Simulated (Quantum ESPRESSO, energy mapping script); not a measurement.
## VCl2O monolayer: energy mapping under LDA+U (0.8 eV), QE, GBRV

Aim: the exchange couplings of VCl2O monolayer from the energies of a few collinear orders, and the ordering temperature that they give.

Main program and level: Quantum ESPRESSO 7.5; LDA with U = 0.8 eV on V d, ortho-atomic projectors; plane waves, U on orthogonalised atomic orbitals unless named otherwise, collinear spin, no spin–orbit coupling.

## (1) The starting structure

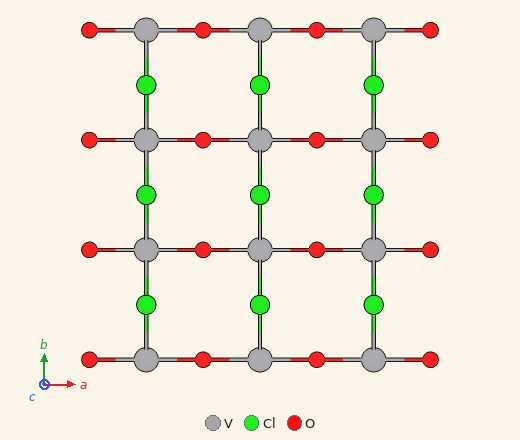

The starting structure, seen from above (vanadium grey, chlorine green, oxygen red). 3×3×1 cells are drawn. Some periodic images of atoms are drawn too.

The cell holds 4 atoms: 1 V, 2 Cl and 1 O. Cell: a = 3.642 Å, b = 3.518 Å, c = 18.329 Å, α = 90.0°, β = 90.0°, γ = 90.0°. It derives from VCl2O. one layer cut from the bulk crystal, unrelaxed, 15 A of vacuum. Vacuum lies along c.

The cell comes from a database of computed structures, and need not be the one that the compound takes in experiment.

The U corrects the self-interaction that lets semilocal functionals spread d and f electrons too far. Its value here is typed, not computed. These runs use Quantum ESPRESSO.

## (2) Order 1: parallel, cell A of 8 atoms

Each cell gets its own parallel run on the same mesh, so that most of the mesh error cancels in the differences.

The potential files are GBRV's for LDA; pw.x takes the functional from them.

pw.in

```
&control
  calculation = 'scf'
  prefix = 'pw'
  outdir = './tmp/'
  pseudo_dir = './pseudo/'
  verbosity = 'low'
/
&system
  ibrav = 0
  nat = 8
  ntyp = 3
  ecutwfc = 45
  ecutrho = 360
  nbnd = 48
  occupations = 'smearing'
  smearing = 'fd'
  degauss = 0.00367493
  nspin = 2
  starting_magnetization(1) = 0.1538
/
&electrons
  conv_thr = 2.0e-08
  electron_maxstep = 120
  mixing_beta = 0.3
  mixing_mode = 'plain'
/
ATOMIC_SPECIES
  V 50.9415 V.upf
  Cl 35.4500 Cl.upf
  O 15.9990 O.upf
CELL_PARAMETERS angstrom
  3.64216000 3.51788800 0.00000000
  0.00000000 7.03577600 0.00000000
  0.00000000 0.00000000 18.32939500
ATOMIC_POSITIONS crystal
  V 0.50000000 0.75000000 0.50000000
  V 0.50000000 0.25000000 0.50000000
  Cl 0.50000000 0.00000000 0.40917900
  Cl 0.50000000 0.50000000 0.40917900
  Cl 0.50000000 0.00000000 0.59082100
  Cl 0.50000000 0.50000000 0.59082100
  O 0.00000000 0.00000000 0.50000000
  O 0.00000000 0.50000000 0.50000000
K_POINTS automatic
  7 7 1 0 0 0
HUBBARD {ortho-atomic}
U V-3d 0.8
```

On the command line:

```bash
OMP_NUM_THREADS=1 mpirun -n 4 pw.x -nk 4 -in pw.in > pw.out
```

Log:

```text
Program PWSCF v.7.5 starts
[...]
unit-cell volume          =    3169.6825 (a.u.)^3
     number of atoms/cell      =            8
[...]
number of electrons       =        66.00
     number of Kohn-Sham states=           48
     kinetic-energy cutoff     =      45.0000  Ry
     charge density cutoff     =     360.0000  Ry
     scf convergence threshold =      2.0E-08
[...]
Exchange-correlation= SLA  PZ   NOGX NOGC
[...]
Hubbard projectors: ortho-atomic
     Hubbard parameters of DFT+U (Dudarev formulation) in eV:
[...]
atomic species   magnetization
[...]
8 Sym. Ops., with inversion, found
[...]
number of k points=    16  Fermi-Dirac smearing, width (Ry)=  0.0037
[...]
Number of occupied Hubbard levels =    6.0000
     Atomic wfc used for Hubbard projectors are orthogonalized
[...]
iteration #  1     ecut=    45.00 Ry     beta= 0.30
[...]
Number of occupied Hubbard levels =    5.1110
[...]
total energy              =    -487.82411860 Ry
     estimated scf accuracy    <       2.03757448 Ry
     total magnetization       =     2.00 Bohr mag/cell
     absolute magnetization    =     2.62 Bohr mag/cell
     iteration #  2     ecut=    45.00 Ry     beta= 0.30
[...]
total energy              =    -487.96989990 Ry
     estimated scf accuracy    <       2.46892888 Ry
     total magnetization       =     2.14 Bohr mag/cell
     absolute magnetization    =     4.12 Bohr mag/cell
     iteration #  3     ecut=    45.00 Ry     beta= 0.30
[...]
total energy              =    -488.34857515 Ry
     estimated scf accuracy    <       0.27554381 Ry
     total magnetization       =     2.00 Bohr mag/cell
     absolute magnetization    =     2.78 Bohr mag/cell
     iteration #  4     ecut=    45.00 Ry     beta= 0.30
[...]
total energy              =    -488.36000890 Ry
     estimated scf accuracy    <       0.04991479 Ry
     total magnetization       =     2.00 Bohr mag/cell
     absolute magnetization    =     2.95 Bohr mag/cell
     iteration #  5     ecut=    45.00 Ry     beta= 0.30
[...]
total energy              =    -488.36309092 Ry
     estimated scf accuracy    <       0.05538401 Ry
     total magnetization       =     2.00 Bohr mag/cell
     absolute magnetization    =     3.07 Bohr mag/cell
     iteration #  6     ecut=    45.00 Ry     beta= 0.30
[...]
total energy              =    -488.37406391 Ry
     estimated scf accuracy    <       0.00904177 Ry
     total magnetization       =     2.00 Bohr mag/cell
     absolute magnetization    =     2.85 Bohr mag/cell
     iteration #  7     ecut=    45.00 Ry     beta= 0.30
[...]
total energy              =    -488.37303510 Ry
     estimated scf accuracy    <       0.00676124 Ry
     total magnetization       =     2.00 Bohr mag/cell
     absolute magnetization    =     2.80 Bohr mag/cell
     iteration #  8     ecut=    45.00 Ry     beta= 0.30
[...]
total energy              =    -488.37378538 Ry
     estimated scf accuracy    <       0.00013992 Ry
     total magnetization       =     2.00 Bohr mag/cell
     absolute magnetization    =     2.82 Bohr mag/cell
     iteration #  9     ecut=    45.00 Ry     beta= 0.30
[...]
total energy              =    -488.37385733 Ry
     estimated scf accuracy    <       0.00003898 Ry
     total magnetization       =     2.00 Bohr mag/cell
     absolute magnetization    =     2.76 Bohr mag/cell
     iteration # 10     ecut=    45.00 Ry     beta= 0.30
[...]
total energy              =    -488.37386659 Ry
     estimated scf accuracy    <       0.00001184 Ry
     total magnetization       =     2.00 Bohr mag/cell
     absolute magnetization    =     2.75 Bohr mag/cell
     iteration # 11     ecut=    45.00 Ry     beta= 0.30
[...]
total energy              =    -488.37387102 Ry
     estimated scf accuracy    <       0.00000537 Ry
     total magnetization       =     2.00 Bohr mag/cell
     absolute magnetization    =     2.74 Bohr mag/cell
     iteration # 12     ecut=    45.00 Ry     beta= 0.30
[...]
total energy              =    -488.37387084 Ry
     estimated scf accuracy    <       0.00000405 Ry
     total magnetization       =     2.00 Bohr mag/cell
     absolute magnetization    =     2.74 Bohr mag/cell
     iteration # 13     ecut=    45.00 Ry     beta= 0.30
[...]
total energy              =    -488.37387164 Ry
     estimated scf accuracy    <       0.00000113 Ry
     total magnetization       =     2.00 Bohr mag/cell
     absolute magnetization    =     2.73 Bohr mag/cell
     iteration # 14     ecut=    45.00 Ry     beta= 0.30
[...]
total energy              =    -488.37387192 Ry
     estimated scf accuracy    <       0.00000020 Ry
[...]
SPIN  1
     eigenvalues:
       0.309  0.318  0.333  0.370  0.958
     eigenvectors (columns):
      -0.000  0.000  0.000 -0.492 -0.871
      -0.000  1.000 -0.000  0.000  0.000
      -0.000  0.000  1.000  0.000 -0.000
       0.000 -0.000 -0.000  0.871 -0.492
       1.000  0.000  0.000 -0.000  0.000
     occupation matrix ns (before diag.):
       0.816 -0.000 -0.000  0.252  0.000
      -0.000  0.318 -0.000  0.000  0.000
      -0.000 -0.000  0.333  0.000  0.000
       0.252  0.000  0.000  0.513 -0.000
[...]
SPIN  2
     eigenvalues:
[...]
eigenvectors (columns):
[...]
occupation matrix ns (before diag.):
[...]
------------------------ ATOM    2 ------------------------
     Tr[ns(  2)] (up, down, total) =   2.28868  1.12205  3.41073
     Atomic magnetic moment for atom   2 =   1.16662
     SPIN  1
     eigenvalues:
[...]
eigenvectors (columns):
[...]
occupation matrix ns (before diag.):
[...]
SPIN  2
     eigenvalues:
[...]
eigenvectors (columns):
[...]
occupation matrix ns (before diag.):
       0.135 -0.000 -0.000 -0.102  0.000
      -0.000  0.219 -0.000  0.000  0.000
      -0.000 -0.000  0.278  0.000  0.000
      -0.102  0.000  0.000  0.267 -0.000
       0.000  0.000  0.000 -0.000  0.223
     Number of occupied Hubbard levels =    6.8215
 ------ SPIN UP ------------
          k = 0.0000 0.0000 0.0000 ( 16193 PWs)   bands (ev):
   -68.0861 -68.0838 -42.4611 -42.4115 -42.1450 -42.1229 -42.1159 -42.1142
   -20.9234 -19.7845 -17.8213 -17.5253 -17.3373 -17.2666  -9.5702  -8.2789
    -7.6917  -7.6890  -7.0890  -6.6829  -6.6237  -6.4511  -6.3387  -6.0797
    -6.0638  -6.0423  -5.5766  -5.1519  -4.8990  -4.5904  -4.3820  -4.2702
    -3.9261  -3.3503  -3.2071  -2.5245  -1.0374  -0.9959  -0.9213  -0.9164
    -0.8483   0.9602   2.6663   3.0667   3.5024   4.1395   4.4448   4.8379
          k =-0.0993 0.1028 0.0000 ( 16142 PWs)   bands (ev):
   -68.0860 -68.0839 -42.4586 -42.4140 -42.1436 -42.1225 -42.1174 -42.1146
   -20.8720 -19.8462 -17.8028 -17.5114 -17.3698 -17.2781  -9.4234  -8.1773
    -7.6560  -7.6126  -7.1925  -6.7037  -6.6576  -6.6307  -6.4180  -6.1836
    -6.1742  -5.9709  -5.4487  -5.2859  -4.7535  -4.5989  -4.5761  -4.4238
[...]
k =-0.1986 0.2056 0.0000 ( 16135 PWs)   bands (ev):
[...]
k =-0.2979 0.3084 0.0000 ( 16160 PWs)   bands (ev):
[...]
k = 0.1986 0.0000 0.0000 ( 16173 PWs)   bands (ev):
[...]
k = 0.0000 0.2056 0.0000 ( 16162 PWs)   bands (ev):
[...]
k =-0.0993 0.3084 0.0000 ( 16148 PWs)   bands (ev):
[...]
k = 0.4965-0.3084 0.0000 ( 16167 PWs)   bands (ev):
[...]
k = 0.3972-0.2056 0.0000 ( 16163 PWs)   bands (ev):
[...]
k = 0.2979-0.1028 0.0000 ( 16170 PWs)   bands (ev):
[...]
k = 0.3972 0.0000 0.0000 ( 16125 PWs)   bands (ev):
[...]
k = 0.6951-0.3084 0.0000 ( 16150 PWs)   bands (ev):
[...]
k = 0.5958-0.2056 0.0000 ( 16155 PWs)   bands (ev):
[...]
k = 0.4965-0.1028 0.0000 ( 16153 PWs)   bands (ev):
[...]
k = 0.5958 0.0000 0.0000 ( 16170 PWs)   bands (ev):
[...]
k = 0.6951-0.1028 0.0000 ( 16156 PWs)   bands (ev):
[...]
------ SPIN DOWN ----------
          k = 0.0000 0.0000 0.0000 ( 16193 PWs)   bands (ev):
[...]
k =-0.0993 0.1028 0.0000 ( 16142 PWs)   bands (ev):
[...]
k =-0.1986 0.2056 0.0000 ( 16135 PWs)   bands (ev):
[...]
k =-0.2979 0.3084 0.0000 ( 16160 PWs)   bands (ev):
[...]
k = 0.1986 0.0000 0.0000 ( 16173 PWs)   bands (ev):
[...]
k = 0.0000 0.2056 0.0000 ( 16162 PWs)   bands (ev):
[...]
k =-0.0993 0.3084 0.0000 ( 16148 PWs)   bands (ev):
[...]
k = 0.4965-0.3084 0.0000 ( 16167 PWs)   bands (ev):
[...]
k = 0.3972-0.2056 0.0000 ( 16163 PWs)   bands (ev):
[...]
k = 0.2979-0.1028 0.0000 ( 16170 PWs)   bands (ev):
[...]
k = 0.3972 0.0000 0.0000 ( 16125 PWs)   bands (ev):
[...]
k = 0.6951-0.3084 0.0000 ( 16150 PWs)   bands (ev):
[...]
k = 0.5958-0.2056 0.0000 ( 16155 PWs)   bands (ev):
[...]
k = 0.4965-0.1028 0.0000 ( 16153 PWs)   bands (ev):
[...]
k = 0.5958 0.0000 0.0000 ( 16170 PWs)   bands (ev):
[...]
k = 0.6951-0.1028 0.0000 ( 16156 PWs)   bands (ev):
[...]
-20.9186 -20.0216 -17.7498 -17.5420 -17.4287 -17.3432  -9.4328  -7.8527
    -7.6328  -7.4752  -7.2986  -7.1601  -6.8610  -6.3399  -6.1243  -6.0416
    -5.9273  -5.3085  -5.1786  -5.0583  -4.9887  -4.7905  -4.7065  -4.3967
    -2.5003  -1.9818  -1.8095  -1.2615  -0.4596  -0.3616  -0.2982  -0.2382
    -0.2296   1.5459   4.3953   4.5922   4.9027   5.1863   5.2754   5.4964
     the Fermi energy is    -3.1747 ev
!    total energy              =    -488.37387193 Ry
     estimated scf accuracy    <          8.7E-09 Ry
     smearing contrib. (-TS)   =      -0.00124389 Ry
     internal energy E=F+TS    =    -488.37262804 Ry
     The total energy is F=E-TS. E is the sum of the following terms:
     one-electron contribution =   -2310.94721688 Ry
     hartree contribution      =    1157.57707914 Ry
     xc contribution           =     -90.12106869 Ry
     ewald contribution        =     755.01493484 Ry
     Hubbard energy            =       0.10364354 Ry
     total magnetization       =     2.00 Bohr mag/cell
     absolute magnetization    =     2.73 Bohr mag/cell
     convergence has been achieved in  15 iterations
=------------------------------------------------------------------------------=
   JOB DONE.
=------------------------------------------------------------------------------=
```

Run time: 3.3 min. Hardware: 4 MPI ranks of Arm Neoverse V2, shared host; peak memory 2.8 GiB; 13 min of CPU time.

Spin moment in the sphere by atom:

| atom | spin moment in the sphere (μB) |
| --- | --- |
| V1 | 0.816 |
| V2 | 0.816 |
| Cl3 | -0.020 |
| Cl4 | -0.020 |
| Cl5 | -0.020 |
| Cl6 | -0.020 |
| O7 | -0.106 |
| O8 | -0.106 |

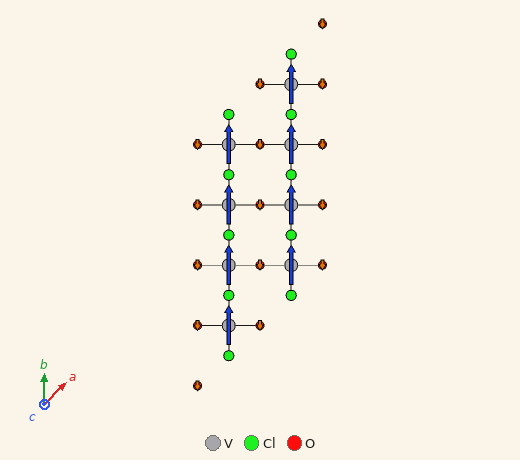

Spin moment in the sphere as arrows, the longest 0.816 μB. Up and down stand for the sign. Arrows give size and sign along the axis of quantisation, drawn up and down the page. Each arrow also spans its atom, so small moments look longer than they are. The two directions have two colours. Bonds to atoms that aren't drawn are left out. 2×2×1 cells are drawn. Some periodic images of atoms are drawn too.

The run ends ferromagnetic.

## (3) Compensated +− start in cell A (8 atoms)

This order reverses 2 of the 2 neighbours at 3.52 Å and 2 of the 2 neighbours at 3.64 Å, counted for an average magnetic atom.

pw.in: that of step 2 with these lines changed.

```diff
@@ -10,6 +10,6 @@
   nat = 8
-  ntyp = 3
+  ntyp = 4
   ecutwfc = 45
   ecutrho = 360
-  nbnd = 48
+  nbnd = 46
   occupations = 'smearing'
@@ -19,2 +19,3 @@
   starting_magnetization(1) = 0.1538
+  starting_magnetization(2) = -0.1538
 /
@@ -27,3 +28,4 @@
 ATOMIC_SPECIES
-  V 50.9415 V.upf
+  V1 50.9415 V.upf
+  V2 50.9415 V.upf
   Cl 35.4500 Cl.upf
@@ -35,4 +37,4 @@
 ATOMIC_POSITIONS crystal
-  V 0.50000000 0.75000000 0.50000000
-  V 0.50000000 0.25000000 0.50000000
+  V1 0.50000000 0.75000000 0.50000000
+  V2 0.50000000 0.25000000 0.50000000
   Cl 0.50000000 0.00000000 0.40917900
@@ -46,2 +48,3 @@
 HUBBARD {ortho-atomic}
-U V-3d 0.8
+U V1-3d 0.8
+U V2-3d 0.8
```

Log:

```text
[banner, memory and clock lines left out]
Program PWSCF v.7.5 starts
[...]
unit-cell volume          =    3169.6825 (a.u.)^3
     number of atoms/cell      =            8
[...]
number of electrons       =        66.00
     number of Kohn-Sham states=           46
     kinetic-energy cutoff     =      45.0000  Ry
     charge density cutoff     =     360.0000  Ry
     scf convergence threshold =      2.0E-08
[...]
Exchange-correlation= SLA  PZ   NOGX NOGC
[...]
Hubbard projectors: ortho-atomic
     Hubbard parameters of DFT+U (Dudarev formulation) in eV:
[...]
atomic species   magnetization
[...]
8 Sym. Ops., with inversion, found ( 4 have fractional translation)
[...]
number of k points=    16  Fermi-Dirac smearing, width (Ry)=  0.0037
[...]
Number of occupied Hubbard levels =    6.0000
     Atomic wfc used for Hubbard projectors are orthogonalized
[...]
iteration #  1     ecut=    45.00 Ry     beta= 0.30
[...]
Number of occupied Hubbard levels =    5.1473
[...]
total energy              =    -487.85324114 Ry
     estimated scf accuracy    <       1.98420931 Ry
     total magnetization       =     0.00 Bohr mag/cell
     absolute magnetization    =     2.38 Bohr mag/cell
     iteration #  2     ecut=    45.00 Ry     beta= 0.30
[...]
total energy              =    -488.02645851 Ry
     estimated scf accuracy    <       2.03593652 Ry
     total magnetization       =    -0.00 Bohr mag/cell
     absolute magnetization    =     3.20 Bohr mag/cell
     iteration #  3     ecut=    45.00 Ry     beta= 0.30
[...]
total energy              =    -488.35372416 Ry
     estimated scf accuracy    <       0.27501869 Ry
     total magnetization       =     0.00 Bohr mag/cell
     absolute magnetization    =     2.48 Bohr mag/cell
[...]
total energy              =    -488.37436810 Ry
[...]
iteration # 14     ecut=    45.00 Ry     beta= 0.30
[...]
total energy              =    -488.37436827 Ry
     estimated scf accuracy    <       0.00000007 Ry
     total magnetization       =    -0.00 Bohr mag/cell
     absolute magnetization    =     2.32 Bohr mag/cell
     iteration # 15     ecut=    45.00 Ry     beta= 0.30
[...]
Magnetic moment per site  (integrated on atomic sphere of radius R)
     atom   1 (R=0.148)  charge=  9.2140  magn=  0.7556
     atom   2 (R=0.148)  charge=  9.2140  magn= -0.7556
[...]
eigenvectors (columns):
[...]
occupation matrix ns (before diag.):
[...]
SPIN  2
     eigenvalues:
[...]
eigenvectors (columns):
[...]
occupation matrix ns (before diag.):
[...]
0.257  0.000  0.000  0.498 -0.000
       0.000  0.000  0.000 -0.000  0.292
     Number of occupied Hubbard levels =    6.8196
 ------ SPIN UP ------------
          k = 0.0000 0.0000 0.0000 ( 16193 PWs)   bands (ev):
   -68.1074 -67.0950 -42.4671 -42.1658 -42.1190 -41.9443 -40.9631 -40.8951
   -21.0276 -19.9056 -17.8288 -17.5326 -17.3451 -17.2737  -9.5571  -8.2804
    -7.6131  -7.5556  -7.0788  -6.6559  -6.5352  -6.5185  -6.3196  -6.1153
[...]
-0.3892   1.1786   2.6861   3.0724   3.5114   4.4662
          k =-0.0993 0.1028 0.0000 ( 16142 PWs)   bands (ev):
[...]
-0.4525   1.1575   2.8495   3.2122   3.6632   4.3492
          k =-0.1986 0.2056 0.0000 ( 16135 PWs)   bands (ev):
[...]
-0.1088   1.0832   3.2586   3.5924   4.0868   4.7419
          k =-0.2979 0.3084 0.0000 ( 16160 PWs)   bands (ev):
[...]
k = 0.1986 0.0000 0.0000 ( 16173 PWs)   bands (ev):
[...]
k = 0.0000 0.2056 0.0000 ( 16162 PWs)   bands (ev):
[...]
k = 0.4965-0.3084 0.0000 ( 16167 PWs)   bands (ev):
[...]
k = 0.3972-0.2056 0.0000 ( 16163 PWs)   bands (ev):
[...]
k = 0.2979-0.1028 0.0000 ( 16170 PWs)   bands (ev):
[...]
------ SPIN DOWN ----------
[...]
k =-0.2979 0.3084 0.0000 ( 16160 PWs)   bands (ev):
[...]
k =-0.0993 0.3084 0.0000 ( 16148 PWs)   bands (ev):
[...]
k = 0.3972 0.0000 0.0000 ( 16125 PWs)   bands (ev):
[...]
k = 0.4965-0.1028 0.0000 ( 16153 PWs)   bands (ev):
[...]
k = 0.5958 0.0000 0.0000 ( 16170 PWs)   bands (ev):
[...]
-0.4018   1.1715   4.3183   4.6264   4.8747   5.2401
          k = 0.6951-0.1028 0.0000 ( 16156 PWs)   bands (ev):
[...]
-5.9398  -5.3491  -5.1912  -5.1511  -4.9709  -4.7457  -4.7156  -4.4024
    -3.5603  -2.9782  -2.3855  -1.6309  -1.0556  -0.7111  -0.5652  -0.5475
    -0.4666   1.2837   4.3744   4.5605   4.8962   5.0989
     the Fermi energy is    -3.1129 ev
!    total energy              =    -488.37436827 Ry
     estimated scf accuracy    <          6.2E-09 Ry
     smearing contrib. (-TS)   =      -0.00024034 Ry
     internal energy E=F+TS    =    -488.37412792 Ry
     The total energy is F=E-TS. E is the sum of the following terms:
     one-electron contribution =   -2310.81175388 Ry
     hartree contribution      =    1157.42831851 Ry
     xc contribution           =     -90.10840628 Ry
     ewald contribution        =     755.01493484 Ry
     Hubbard energy            =       0.10277889 Ry
     total magnetization       =    -0.00 Bohr mag/cell
     absolute magnetization    =     2.32 Bohr mag/cell
     convergence has been achieved in  15 iterations
```

Run time: 3.4 min. Hardware: 4 MPI ranks; peak memory 2.8 GiB; 13 min of CPU time.

Spin moment in the sphere by atom:

| atom | spin moment in the sphere (μB) |
| --- | --- |
| V1 | 0.756 |
| V2 | -0.756 |
| Cl3 | 0.000 |
| Cl4 | 0.000 |
| Cl5 | 0.000 |
| Cl6 | 0.000 |
| O7 | 0.000 |
| O8 | 0.000 |

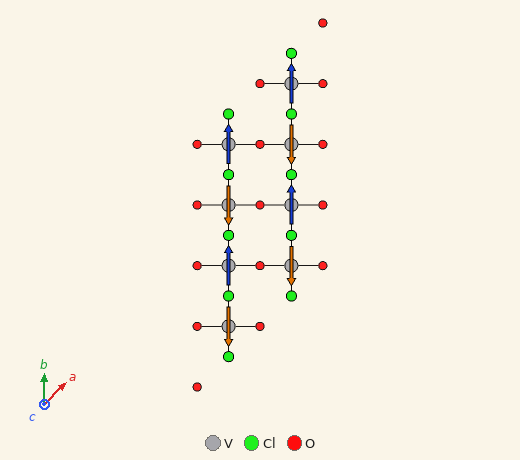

Spin moment in the sphere as arrows, the longest 0.756 μB. Up and down stand for the sign. Arrows give size and sign along the axis of quantisation, drawn up and down the page. The two directions have two colours. Bonds to atoms that aren't drawn are left out. 2×2×1 cells are drawn. Some periodic images of atoms are drawn too.

The run ends antiferromagnetic, 6.79 meV a magnetic atom below the parallel order of its cell, a difference that unlike orbital or electronic states can set, not exchange alone (energies taken at zero occupation width, not the printed F).

(Continued in part 2 of 2.)

[Logs and program files are shortened in this print: banners, set-up blocks, solver, clock and traceback lines can be left out without a mark of their own.]

[Logs are printed without paths, hosts, clocks, repeated set-up lines and the standing remarks that a program may print on its own settings, such as how far it seeks lower states.]

[Hosts, paths, dates, database ids (printed as entryN), source tags and the programs' standing remarks are cut or masked in the printed files.]

[Where a cell is said to come from a database of computed structures, the database is the Materials Project.]
